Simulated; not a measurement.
**AlGaHO+ (triplet): the correlation ladder, cc-pVDZ**

How much of the correlation energy of AlGaHO+ (triplet) does each wave-function method recover here?

Computed with an electronic-structure code, Gaussian basis. Level: cc-pVDZ, core rule «outside noble gas», up to 20 orbitals frozen.

The runs, in order: UHF; CCSD(T) on ROHF; CCSD(T) on UHF; BCCD(T) on ROHF; CISD as a restricted active space (open shells left free, so some higher excitations enter); CCSDT(Q) on ROHF; CCSDT(Q) on UHF; CASSCF and NEVPT2, 10 electrons in 10 orbitals.

26 further runs of the same task are left out: 5 for a known fault of the program, 13 that didn't finish, 8 set aside as unsound or not needed. Runs told in other sessions of the task aren't counted.

## (1) The geometry

The geometry is a PBE0/def2-TZVP stationary point (not a proven minimum) of the parent state, kept for this charge and spin. No spin-orbit coupling is included. The filled d shell of Ga may be among the frozen orbitals whatever the setting's name suggests.

4 atoms, charge 1, spin multiplicity 3.

Atoms are counted from 1 here; the program's logs count them from 0.

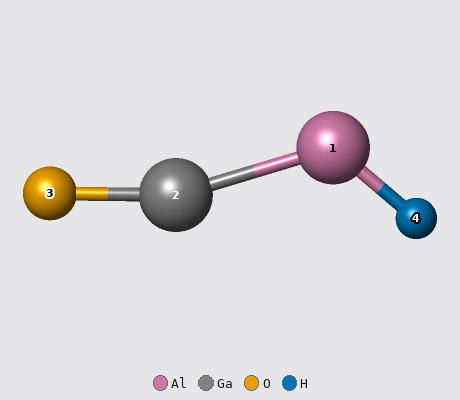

The geometry (aluminium pink, gallium grey, oxygen amber, hydrogen blue); atoms are numbered from 1 in the order of the file.

In the tables R marks a restricted open-shell determinant and U an unrestricted one; 'frontier' is the active space of 10 electrons in 10 orbitals; energies count from the table's Hartree-Fock row.

## (2) UHF

The input, in.yaml:

```yaml
crystal:
  periodic: [false, false, false]
  atoms:
    - {symbol: Al, position_ang: [0.000000, -0.205088, 2.032524]}
    - {symbol: Ga, position_ang: [0.000000, 0.111802, -0.338783]}
    - {symbol: O, position_ang: [0.000000, -0.204871, -2.144071]}
    - {symbol: H, position_ang: [0.000000, 1.008195, 3.059873]}
basis:
  gaussian: {orbitals: cc-pVDZ}
total_charge: 1
magnetization: {spin_polarized: true, initial_magnetization: 2}
hamiltonian: {xc: hf}
output: {orbitals: {seedname: orbitals}}
```

Started as:

```
dft run in.yaml --threads 1 --pin off --events-out ev --progress --plain --max-ram 2393MiB
```

The log of the run:

```text
Functional definition: HF
  name "HF"
  cite "Fock, Z. Phys. 61, 126 (1930) doi:10.1007/BF01340294"
  parent pbe
  exchange = exact_x
  correlation = 0
675 factors; integrals over basis functions are off by at most 1.1e-3 eV
mean field evaluation 1: about -60935.7503 eV, gradient 6.0e1 eV
mean field evaluation 2: about -60935.7580 eV, gradient 6.0e1 eV
mean field evaluation 4: about -60945.2060 eV, gradient 3.7e1 eV
mean field evaluation 8: about -60959.2456 eV, gradient 1.9e0 eV
mean field evaluation 16: about -60960.8190 eV, gradient 5.3e-1 eV
mean field evaluation 32: about -60960.8241 eV, gradient 5.0e-2 eV
mean field evaluation 64: about -60957.7642 eV, gradient 9.1e0 eV
mean field evaluation 96: about -60959.2841 eV, gradient 5.6e-1 eV
mean field evaluation 128: about -60955.4509 eV, gradient 1.1e1 eV
mean field evaluation 160: about -60956.4373 eV, gradient 5.6e0 eV
mean field evaluation 192: about -60959.4938 eV, gradient 2.0e-1 eV
mean field evaluation 224: about -60953.8030 eV, gradient 6.5e0 eV
mean field evaluation 256: about -60960.8093 eV, gradient 7.5e-1 eV
mean field evaluation 288: about -60959.2438 eV, gradient 1.0e-2 eV
mean field evaluation 320: about -60950.6013 eV, gradient 1.0e1 eV
mean field -60960.83807083 eV, -2240.2694783629 hartree, gradient 7.4e-6 eV, S^2 2.042368; 8 other end points of the search recorded, 0 dependent functions left out
reference -60960.83807083 eV, -2240.2694783629 hartree; 27, 25 occupied and 37, 39 virtual orbitals, 675 factors
Total energy: -60960.83807083 eV, -2240.2694783629 hartree
```

Wall time 9 s (1 thread of Arm Neoverse V2, shared host).

From the report: ⟨S²⟩ of the determinant 2.042 (pure triplet: 2.00).

## (3) CCSD(T) on ROHF

in.yaml, as its differences from that of step 2:

```diff
@@ -10,4 +10,3 @@
 total_charge: 1
-magnetization: {spin_polarized: true, initial_magnetization: 2}
-hamiltonian: {xc: hf}
-output: {orbitals: {seedname: orbitals}}
+magnetization: {spin_polarized: false, initial_magnetization: 2}
+correlation: {method: ccsd_t, electrons: outside_noble_gas}
```

Same command.

The log of the run:

```text
Functional definition: HF
  name "HF"
  cite "Fock, Z. Phys. 61, 126 (1930) doi:10.1007/BF01340294"
  parent pbe
  exchange = exact_x
  correlation = 0
675 factors; integrals over basis functions are off by at most 1.1e-3 eV
mean field evaluation 1: about -60935.2406 eV, gradient 8.2e1 eV
mean field evaluation 2: about -60935.2482 eV, gradient 8.2e1 eV
mean field evaluation 4: about -60941.0625 eV, gradient 6.0e1 eV
mean field evaluation 8: about -60960.5488 eV, gradient 3.4e0 eV
mean field evaluation 16: about -60960.6150 eV, gradient 2.9e-1 eV
mean field evaluation 32: about -60960.6326 eV, gradient 1.7e-4 eV
mean field evaluation 64: about -60959.2649 eV, gradient 3.4e-3 eV
mean field evaluation 96: about -60960.6286 eV, gradient 7.6e-1 eV
mean field evaluation 128: about -60960.0595 eV, gradient 7.6e0 eV
mean field evaluation 160: about -60960.6137 eV, gradient 2.9e-2 eV
mean field evaluation 192: about -60957.6141 eV, gradient 3.6e-4 eV
mean field evaluation 224: about -60959.2642 eV, gradient 1.5e-1 eV
mean field evaluation 256: about -60954.1231 eV, gradient 1.2e-2 eV
mean field evaluation 288: about -60956.7046 eV, gradient 1.7e0 eV
mean field evaluation 320: about -60960.6302 eV, gradient 2.3e-1 eV
mean field evaluation 352: about -60954.1231 eV, gradient 8.8e-4 eV
mean field evaluation 384: about -60959.2649 eV, gradient 6.5e-4 eV
mean field evaluation 416: about -60953.9271 eV, gradient 6.6e-2 eV
mean field evaluation 448: about -60952.8590 eV, gradient 8.5e-3 eV
mean field evaluation 480: about -60949.1990 eV, gradient 2.7e1 eV
mean field evaluation 512: about -60957.0186 eV, gradient 8.3e-1 eV
mean field evaluation 544: about -60956.9542 eV, gradient 3.0e-3 eV
mean field evaluation 576: about -60957.1095 eV, gradient 3.6e-3 eV
mean field evaluation 608: about -60955.7004 eV, gradient 6.2e-4 eV
mean field evaluation 640: about -60950.7793 eV, gradient 6.3e-3 eV
mean field evaluation 672: about -60952.3334 eV, gradient 3.9e1 eV
mean field evaluation 704: about -60957.6141 eV, gradient 1.7e-2 eV
mean field evaluation 736: about -60959.3303 eV, gradient 2.7e-3 eV
mean field evaluation 768: about -60954.1189 eV, gradient 7.3e-1 eV
mean field evaluation 800: about -60956.9943 eV, gradient 3.5e0 eV
mean field evaluation 832: about -60959.0660 eV, gradient 2.4e-4 eV
mean field evaluation 864: about -60960.6137 eV, gradient 2.0e-4 eV
mean field evaluation 896: about -60957.1018 eV, gradient 2.1e-1 eV
mean field evaluation 928: about -60956.9538 eV, gradient 1.3e-1 eV
mean field evaluation 960: about -60959.3216 eV, gradient 4.9e-2 eV
mean field -60960.63261942 eV, -2240.2619281627 hartree, gradient 1.4e-6 eV, S^2 2.000000; 18 other end points of the search recorded, 0 dependent functions left out
mean field evaluation 992: about -60960.8361 eV, gradient 4.6e-2 eV
mean field evaluation 1024: about -60960.5557 eV, gradient 3.4e0 eV
mean field evaluation 1056: about -60957.1955 eV, gradient 7.3e0 eV
mean field evaluation 1088: about -60954.9339 eV, gradient 5.7e0 eV
determinant -60960.63261942 eV, -2240.2619281627 hartree, with singles and doubles -60967.73159181 eV, -2240.5228105862 hartree
determinant -60960.61369340 eV, -2240.2612326445 hartree, with singles and doubles -60967.69598691 eV, -2240.5215021302 hartree
determinant -60959.33025726 eV, -2240.2140672361 hartree, with singles and doubles -60966.54870342 eV, -2240.4793402399 hartree
determinant -60959.26493987 eV, -2240.2116668663 hartree, with singles and doubles -60966.46708464 eV, -2240.4763408049 hartree
determinant -60959.06602973 eV, -2240.2043570535 hartree, with singles and doubles -60966.32853104 eV, -2240.4712490541 hartree
determinant -60957.61410914 eV, -2240.1509999561 hartree, with singles and doubles -60965.02384646 eV, -2240.4233027799 hartree
determinant -60960.63261942 eV, -2240.2619281627 hartree, with singles and doubles -60967.73531310 eV, -2240.5229473411 hartree
determinant -60960.61369340 eV, -2240.2612326445 hartree, with singles and doubles -60967.69876582 eV, -2240.5216042534 hartree
20 core orbitals not correlated, not the lowest: weight in the atoms' cores, before any rotation towards them, 0.541 or more for the frozen orbitals, at most 0.457 for the correlated occupied ones
reference -60960.63261942 eV, -2240.2619281627 hartree; 7, 5 occupied and 37, 39 virtual orbitals, 675 factors
second order -6.09552817 eV of doubles, -0.10650078 eV of singles
cycle   1  -7.10269264 eV  change    1.0e-6 eV  update   6.3e-6
perturbative correction -0.19278579 eV, -0.0070847472 hartree
Total energy: -60967.92809785 eV, -2240.5300320502 hartree
```

Run time: 29 s. Hardware: 1 thread of Arm Neoverse V2, shared host.

From the report: correlation -7.2955 eV; T1 0.035; largest double amplitude 0.04.

## (4) CCSD(T) on UHF

in.yaml, as its differences from that of step 3:

```diff
@@ -10,3 +10,3 @@
 total_charge: 1
-magnetization: {spin_polarized: false, initial_magnetization: 2}
+magnetization: {spin_polarized: true, initial_magnetization: 2}
 correlation: {method: ccsd_t, electrons: outside_noble_gas}
```

The command is unchanged.

The log of the run:

```text
Functional definition: HF
  name "HF"
  cite "Fock, Z. Phys. 61, 126 (1930) doi:10.1007/BF01340294"
  parent pbe
  exchange = exact_x
  correlation = 0
675 factors; integrals over basis functions are off by at most 1.1e-3 eV
mean field evaluation 1: about -60935.7503 eV, gradient 6.0e1 eV
mean field evaluation 2: about -60935.7580 eV, gradient 6.0e1 eV
mean field evaluation 4: about -60945.2060 eV, gradient 3.7e1 eV
mean field evaluation 8: about -60959.2456 eV, gradient 1.9e0 eV
mean field evaluation 16: about -60960.8190 eV, gradient 5.3e-1 eV
mean field evaluation 32: about -60959.4686 eV, gradient 1.5e0 eV
mean field evaluation 64: about -60958.9325 eV, gradient 8.1e0 eV
mean field evaluation 96: about -60959.4419 eV, gradient 1.7e0 eV
mean field evaluation 128: about -60960.8377 eV, gradient 3.2e-1 eV
mean field evaluation 160: about -60959.4981 eV, gradient 3.5e-2 eV
mean field evaluation 192: about -60958.3021 eV, gradient 1.1e1 eV
mean field evaluation 224: about -60955.2759 eV, gradient 5.7e0 eV
mean field evaluation 256: about -60959.4972 eV, gradient 5.0e-3 eV
mean field evaluation 288: about -60959.4250 eV, gradient 3.7e-1 eV
mean field evaluation 320: about -60957.3157 eV, gradient 6.9e0 eV
mean field evaluation 352: about -60960.8086 eV, gradient 7.8e-4 eV
mean field evaluation 384: about -60957.0570 eV, gradient 5.4e0 eV
mean field evaluation 416: about -60956.5584 eV, gradient 7.6e0 eV
mean field evaluation 448: about -60955.6166 eV, gradient 2.0e-1 eV
mean field evaluation 480: about -60955.8320 eV, gradient 4.0e0 eV
mean field evaluation 512: about -60954.2702 eV, gradient 7.5e0 eV
mean field evaluation 544: about -60958.6120 eV, gradient 7.1e0 eV
mean field evaluation 576: about -60959.2356 eV, gradient 3.3e-2 eV
mean field evaluation 608: about -60960.8081 eV, gradient 1.2e-1 eV
mean field evaluation 640: about -60959.4905 eV, gradient 2.4e-1 eV
mean field evaluation 672: about -60960.8381 eV, gradient 4.9e-4 eV
mean field evaluation 704: about -60959.3635 eV, gradient 9.7e-1 eV
mean field evaluation 736: about -60957.7355 eV, gradient 1.9e0 eV
mean field evaluation 768: about -60956.7170 eV, gradient 6.0e0 eV
mean field evaluation 800: about -60956.6626 eV, gradient 1.7e-1 eV
mean field evaluation 832: about -60949.6779 eV, gradient 1.8e1 eV
mean field evaluation 864: about -60956.3457 eV, gradient 7.6e-1 eV
mean field evaluation 896: about -60954.0848 eV, gradient 5.9e0 eV
mean field evaluation 928: about -60957.4689 eV, gradient 1.8e0 eV
mean field evaluation 960: about -60951.3465 eV, gradient 1.8e1 eV
mean field evaluation 992: about -60956.2492 eV, gradient 1.1e1 eV
mean field evaluation 1024: about -60957.4037 eV, gradient 2.2e0 eV
mean field evaluation 1056: about -60957.1147 eV, gradient 2.2e-1 eV
mean field -60960.83807083 eV, -2240.2694783629 hartree, gradient 2.1e-6 eV, S^2 2.042368; 21 other end points of the search recorded, 0 dependent functions left out
determinant -60960.83807083 eV, -2240.2694783629 hartree, with singles and doubles -60967.73803407 eV, -2240.5230473350 hartree
determinant -60960.80857887 eV, -2240.2683945534 hartree, with singles and doubles -60967.70198111 eV, -2240.5217224131 hartree
determinant -60959.49723532 eV, -2240.2202035666 hartree, with singles and doubles -60966.55148146 eV, -2240.4794423308 hartree
determinant -60959.43230032 eV, -2240.2178172494 hartree, with singles and doubles -60966.47047608 eV, -2240.4764654380 hartree
determinant -60959.24375882 eV, -2240.2108884772 hartree, with singles and doubles -60966.33472184 eV, -2240.4714765617 hartree
determinant -60957.83279422 eV, -2240.1590364846 hartree, with singles and doubles -60965.03920598 eV, -2240.4238672320 hartree
determinant -60957.37273424 eV, -2240.1421295920 hartree, with singles and doubles -60963.50599929 eV, -2240.3675229255 hartree
determinant -60960.83807083 eV, -2240.2694783629 hartree, with singles and doubles -60967.74162450 eV, -2240.5231792807 hartree
determinant -60960.80857887 eV, -2240.2683945534 hartree, with singles and doubles -60967.70482498 eV, -2240.5218269236 hartree
20 core orbitals not correlated, not the lowest: weight in the atoms' cores, before any rotation towards them, 0.634 or more for the frozen orbitals, at most 0.364 for the correlated occupied ones
reference -60960.83807083 eV, -2240.2694783629 hartree; 7, 5 occupied and 37, 39 virtual orbitals, 675 factors
second order -6.00509743 eV of doubles, -0.00000000 eV of singles
cycle   1  -6.90355348 eV  change    1.9e-7 eV  update   5.0e-6
perturbative correction -0.18736646 eV, -0.0068855903 hartree
Total energy: -60967.92899076 eV, -2240.5300648641 hartree
```

Run time: 36 s. Hardware: 1 thread of Arm Neoverse V2, shared host.

From the report: ⟨S²⟩ of the determinant 2.042 (pure triplet: 2.00); correlation -7.0909 eV; T1 0.026; largest double amplitude 0.04.

## (5) BCCD(T) on ROHF

in.yaml, as its differences from that of step 4:

```diff
@@ -10,3 +10,3 @@
 total_charge: 1
-magnetization: {spin_polarized: true, initial_magnetization: 2}
-correlation: {method: ccsd_t, electrons: outside_noble_gas}
+magnetization: {spin_polarized: false, initial_magnetization: 2}
+correlation: {method: bccd_t, electrons: outside_noble_gas}
```

Launched as before.

The log of the run:

```text
Functional definition: HF
  name "HF"
  cite "Fock, Z. Phys. 61, 126 (1930) doi:10.1007/BF01340294"
  parent pbe
  exchange = exact_x
  correlation = 0
675 factors; integrals over basis functions are off by at most 1.1e-3 eV
mean field evaluation 1: about -60935.2406 eV, gradient 8.2e1 eV
mean field evaluation 2: about -60935.2482 eV, gradient 8.2e1 eV
mean field evaluation 4: about -60941.0625 eV, gradient 6.0e1 eV
mean field evaluation 8: about -60960.5488 eV, gradient 3.4e0 eV
mean field evaluation 16: about -60960.6150 eV, gradient 2.9e-1 eV
mean field evaluation 32: about -60960.6326 eV, gradient 1.7e-4 eV
mean field evaluation 64: about -60959.2649 eV, gradient 3.4e-3 eV
mean field evaluation 96: about -60960.6286 eV, gradient 7.6e-1 eV
mean field evaluation 128: about -60960.0595 eV, gradient 7.6e0 eV
mean field evaluation 160: about -60960.6137 eV, gradient 2.9e-2 eV
mean field evaluation 192: about -60957.6141 eV, gradient 3.6e-4 eV
mean field evaluation 224: about -60959.2642 eV, gradient 1.5e-1 eV
mean field evaluation 256: about -60954.1231 eV, gradient 1.2e-2 eV
mean field evaluation 288: about -60956.7046 eV, gradient 1.7e0 eV
mean field evaluation 320: about -60960.6302 eV, gradient 2.3e-1 eV
mean field evaluation 352: about -60954.1231 eV, gradient 8.8e-4 eV
mean field evaluation 384: about -60959.2649 eV, gradient 6.5e-4 eV
mean field evaluation 416: about -60953.9271 eV, gradient 6.6e-2 eV
mean field evaluation 448: about -60952.8590 eV, gradient 8.5e-3 eV
mean field evaluation 480: about -60949.1990 eV, gradient 2.7e1 eV
mean field evaluation 512: about -60957.0186 eV, gradient 8.3e-1 eV
mean field evaluation 544: about -60956.9542 eV, gradient 3.0e-3 eV
mean field evaluation 576: about -60957.1095 eV, gradient 3.6e-3 eV
mean field evaluation 608: about -60955.7004 eV, gradient 6.2e-4 eV
mean field evaluation 640: about -60950.7793 eV, gradient 6.3e-3 eV
mean field evaluation 672: about -60952.3334 eV, gradient 3.9e1 eV
mean field evaluation 704: about -60957.6141 eV, gradient 1.7e-2 eV
mean field evaluation 736: about -60959.3303 eV, gradient 2.7e-3 eV
mean field evaluation 768: about -60954.1189 eV, gradient 7.3e-1 eV
mean field evaluation 800: about -60956.9943 eV, gradient 3.5e0 eV
mean field evaluation 832: about -60959.0660 eV, gradient 2.4e-4 eV
mean field evaluation 864: about -60960.6137 eV, gradient 2.0e-4 eV
mean field evaluation 896: about -60957.1018 eV, gradient 2.1e-1 eV
mean field evaluation 928: about -60956.9538 eV, gradient 1.3e-1 eV
mean field evaluation 960: about -60959.3216 eV, gradient 4.9e-2 eV
mean field -60960.63261942 eV, -2240.2619281627 hartree, gradient 1.4e-6 eV, S^2 2.000000; 18 other end points of the search recorded, 0 dependent functions left out
mean field evaluation 992: about -60960.8361 eV, gradient 4.6e-2 eV
mean field evaluation 1024: about -60960.5557 eV, gradient 3.4e0 eV
mean field evaluation 1056: about -60957.1955 eV, gradient 7.3e0 eV
mean field evaluation 1088: about -60954.9339 eV, gradient 5.7e0 eV
determinant -60960.63261942 eV, -2240.2619281627 hartree, with singles and doubles -60967.73159181 eV, -2240.5228105862 hartree
determinant -60960.61369340 eV, -2240.2612326445 hartree, with singles and doubles -60967.69598691 eV, -2240.5215021302 hartree
determinant -60959.33025726 eV, -2240.2140672361 hartree, with singles and doubles -60966.54870342 eV, -2240.4793402399 hartree
determinant -60959.26493987 eV, -2240.2116668663 hartree, with singles and doubles -60966.46708464 eV, -2240.4763408049 hartree
determinant -60959.06602973 eV, -2240.2043570535 hartree, with singles and doubles -60966.32853104 eV, -2240.4712490541 hartree
determinant -60957.61410914 eV, -2240.1509999561 hartree, with singles and doubles -60965.02384646 eV, -2240.4233027799 hartree
determinant -60960.63261942 eV, -2240.2619281627 hartree, with singles and doubles -60967.73531310 eV, -2240.5229473411 hartree
determinant -60960.61369340 eV, -2240.2612326445 hartree, with singles and doubles -60967.69876582 eV, -2240.5216042534 hartree
20 core orbitals not correlated, not the lowest: weight in the atoms' cores, before any rotation towards them, 0.541 or more for the frozen orbitals, at most 0.457 for the correlated occupied ones
reference -60960.63261942 eV, -2240.2619281627 hartree; 7, 5 occupied and 37, 39 virtual orbitals, 675 factors
second order -6.09552817 eV of doubles, -0.10650078 eV of singles
cycle   1  -7.07511591 eV  change    2.8e-2 eV  update   1.8e-2
cycle   2  -7.07731892 eV  change   -2.2e-3 eV  update   5.6e-3
cycle   3  -7.07760453 eV  change   -2.9e-4 eV  update   3.1e-3
cycle   4  -7.07502554 eV  change    2.6e-3 eV  update   1.4e-3
cycle   5  -7.07564328 eV  change   -6.2e-4 eV  update   8.2e-4
cycle   6  -7.07571662 eV  change   -7.3e-5 eV  update   4.0e-4
cycle   7  -7.07565703 eV  change    6.0e-5 eV  update   2.0e-4
cycle   8  -7.07560821 eV  change    4.9e-5 eV  update   1.3e-4
cycle   9  -7.07560297 eV  change    5.2e-6 eV  update   9.8e-5
cycle  10  -7.07560500 eV  change   -2.0e-6 eV  update   8.0e-5
cycle  11  -7.07560786 eV  change   -2.9e-6 eV  update   6.0e-5
cycle  12  -7.07562100 eV  change   -1.3e-5 eV  update   4.2e-5
cycle  13  -7.07562185 eV  change   -8.5e-7 eV  update   2.5e-5
cycle  14  -7.07562751 eV  change   -5.7e-6 eV  update   1.2e-5
perturbative correction -0.22036535 eV, -0.0080982773 hartree
Total energy: -60967.92861228 eV, -2240.5300509549 hartree
```

Run time: 31 s. Hardware: 1 thread of Arm Neoverse V2, shared host.

From the report: correlation -7.2960 eV; largest double amplitude 0.04.

## (6) CISD as a restricted active space (open shells left free, so some higher excitations enter)

in.yaml, as its differences from that of step 5:

```diff
@@ -11,2 +11,2 @@
 magnetization: {spin_polarized: false, initial_magnetization: 2}
-correlation: {method: bccd_t, electrons: outside_noble_gas}
+correlation: {active_space: {ras: {orbitals: [5, 2, 37], electrons: 12, max_holes: 2, max_particles: 2}, fixed_orbitals: true}}
```

Same command.

The log of the run:

```text
Functional definition: HF
  name "HF"
  cite "Fock, Z. Phys. 61, 126 (1930) doi:10.1007/BF01340294"
  parent pbe
  exchange = exact_x
  correlation = 0
675 factors; integrals over basis functions are off by at most 1.1e-3 eV
mean field evaluation 1: about -60935.2406 eV, gradient 8.2e1 eV
mean field evaluation 2: about -60935.2482 eV, gradient 8.2e1 eV
mean field evaluation 4: about -60941.0625 eV, gradient 6.0e1 eV
mean field evaluation 8: about -60960.5488 eV, gradient 3.4e0 eV
mean field evaluation 16: about -60960.6150 eV, gradient 2.9e-1 eV
mean field evaluation 32: about -60960.6326 eV, gradient 1.7e-4 eV
mean field evaluation 64: about -60960.6074 eV, gradient 1.8e0 eV
mean field evaluation 96: about -60959.2652 eV, gradient 2.1e-1 eV
mean field evaluation 128: about -60952.5946 eV, gradient 9.1e0 eV
mean field evaluation 160: about -60959.3392 eV, gradient 2.2e0 eV
mean field -60960.63261942 eV, -2240.2619281627 hartree, gradient 1.4e-6 eV, S^2 2.000000; 15 other end points of the search recorded, 0 dependent functions left out
reference -60960.63261942 eV, -2240.2619281627 hartree; 27, 25 occupied and 37, 39 virtual orbitals, 675 factors
state -60966.77184430 eV, -2240.4875405157 hartree
Total energy: -60966.77184430 eV, -2240.4875405157 hartree
```

Wall time 11 s (1 thread of Arm Neoverse V2, shared host).

From the report: 156,594 determinants.

[end of part 1 of 2]
